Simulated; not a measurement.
## STM study: Bi2Pd(001) (I4/mmm bulk, 6 atomic planes (those closer than 0.6 Å count as one), 10 Å, Bi-terminated)

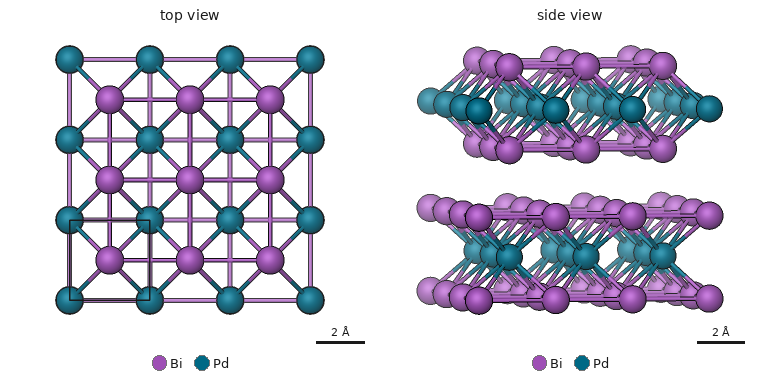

The relaxed structure from above and from the side.

The calculation used DFT PBE+D3(BJ), scalar-relativistic, plane waves, PAW. Cutoff 420 eV, 15 × 15 k-points, Gaussian smearing 0.1 eV, dipole correction. The slab is a cut without reconstruction beyond its cell, at the source's lattice constants, with its lower half held fixed and the rest relaxed. No spin polarisation. Spin–orbit coupling is left out; with Bi it can shift levels and gaps. The run couldn't confirm all of its levels under its output density. The run warns that the functional's potential is rough in the thin density of the vacuum, where the tip is; weak contrasts and barriers may feel it.

Images follow the Tersoff–Hamann model: the current is the local density of the sample's states between the Fermi level and the bias, at the tip's centre. Bias windows are sharp sums over the levels of the k mesh.

Input file:

```yaml
crystal:
  lattice:
    - [3.362, 0.0, 0.0]
    - [0.0, 3.362, 0.0]
    - [0.0, 0.0, 30.0488420863]
  atoms:
    - { symbol: Bi, position: [0.0, 0.0, 0.3327915256] }
    - { symbol: Pd, position: [0.5, 0.5, 0.3919841903] }
    - { symbol: Bi, position: [0.0, 0.0, 0.451176855] }
    - { symbol: Bi, position: [0.5, 0.5, 0.5446820404] }
    - { symbol: Pd, position: [0.0, 0.0, 0.6036532917] }
    - { symbol: Bi, position: [0.5, 0.5, 0.663093302] }
basis:
  ecutwfc: 420.0
  fft_grid_basis: typed
kpoints:
  mp_grid: { grid: [15, 15, 1] }
hamiltonian:
  xc: pbe
  dispersion: d3bj
  pseudopotentials: { kind: paw }
scf:
  occupations: { method: gaussian, width: 0.1 }
output:
  forces: true
  eigenvalues: true
  band_densities:
    - { e_range: [-2.0, -1.0] }
    - { e_range: [-1.0, -0.5] }
    - { e_range: [-0.5, -0.25] }
    - { e_range: [-0.25, 0.0] }
    - { e_range: [0.0, 0.25] }
    - { e_range: [0.25, 0.5] }
    - { e_range: [0.5, 1.0] }
    - { e_range: [1.0, 1.5] }
  band_residual_tolerance: 1.0e-05
  write_potential: true
  elf: true
  write_density: true
  volumetric_format: npy
efield:
  axis: 3
  dipole_correction: true
  ramp_width: 0.04
checkpoint:
  read: start.run
  write: ck
  compress: false
  write_wavefunctions: false
  write_every: 100000
```

Command:

```sh
dft run input.yaml --threads 1 --pin off --max-ram 2211MiB --backend cpu --events-out ev --progress --plain --runs-dir out
```

This last single point, started from the relaxation's saved density, took 2.7 min on 1 thread of Arm Neoverse V1, on a shared host, peak memory 0.77 GiB.

Part 1: One image

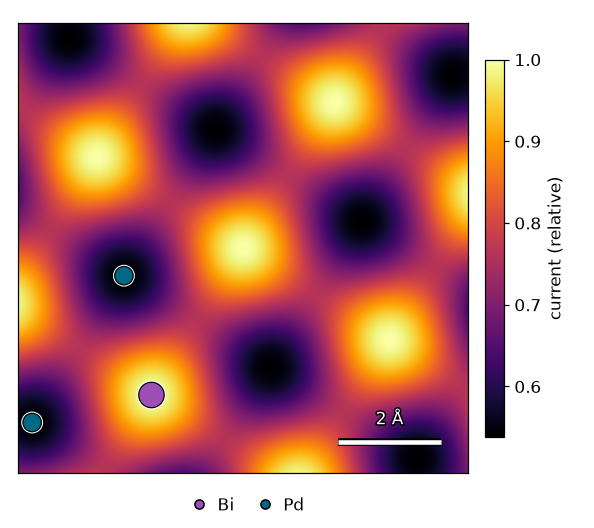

Constant-height image 3.0 Å above the topmost atom of this surface, sample bias +0.50 V. The atoms seen from above are drawn over one corner (deeper ones smaller).

> What lies under the maxima and minima of this image?

The brightest spots lie over the top Bi atoms; the darkest points are over the sites above the Pd atoms 1.8 Å below the top plane. The brightest point carries 1.9 times the current of the darkest.

Part 2: Approach curves

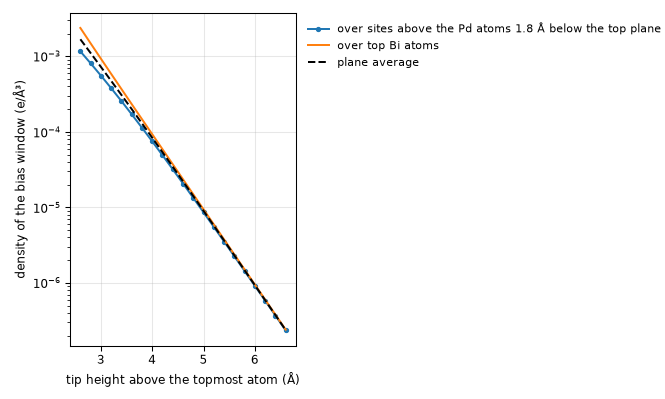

Approach curves over this surface at a sample bias of −2.00 V.

> How fast does the current decay, and what apparent barrier height does that imply?

Near 4 Å the plane average falls as exp(−2.20 z/Å), a factor of 9 per ångström, which gives an apparent barrier of 4.6 eV (0.952 eV Å² times the slope squared). The vacuum level lies 3.73 eV above zero bias. The apparent barrier is above 3.73 eV. At 4 Å the 0.25 eV of states nearest the highest filled state carry 26 % of the density, so deeper states, or ones away from the zone centre, set the barrier.

Part 3: Barrier map

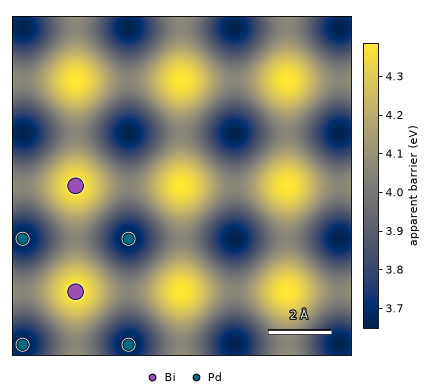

Map of the apparent barrier height, 0.952 eV Å² × (d ln I/dz)², 4.2 Å above this surface at +0.50 V; lighter colours are higher.

> Where is the apparent barrier highest and lowest, and over what range?

It is highest, 4.4 eV, over the top Bi atoms, and lowest, 3.6 eV, over the sites above the Pd atoms 1.8 Å below the top plane. The vacuum level lies 3.73 eV above zero bias.

Part 4: Bias series

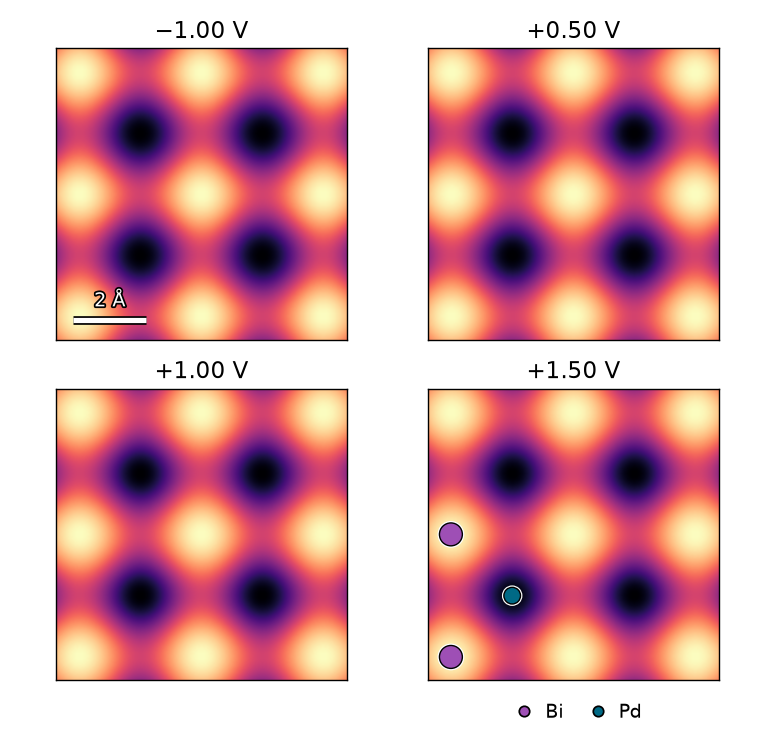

Constant-current images of this surface at 4 sample biases, each on its own colour scale; the last has the atoms seen from above drawn over one corner (deeper ones smaller).

> How do the images change with bias?

```csv
bias,set point (e/Å³),corrugation,brightest over
−1.00 V,5.0 × 10⁻⁵,7 pm,top Bi atoms
+0.50 V,6.1 × 10⁻⁵,16 pm,top Bi atoms
+1.00 V,1.2 × 10⁻⁴,23 pm,top Bi atoms
+1.50 V,1.8 × 10⁻⁴,26 pm,top Bi atoms
```

The slab has states at the Fermi level, so this model gives a current down to small biases. Its work function (top face) is 3.73 eV.

The weakest contrasts here depend on the k mesh and on the tip.
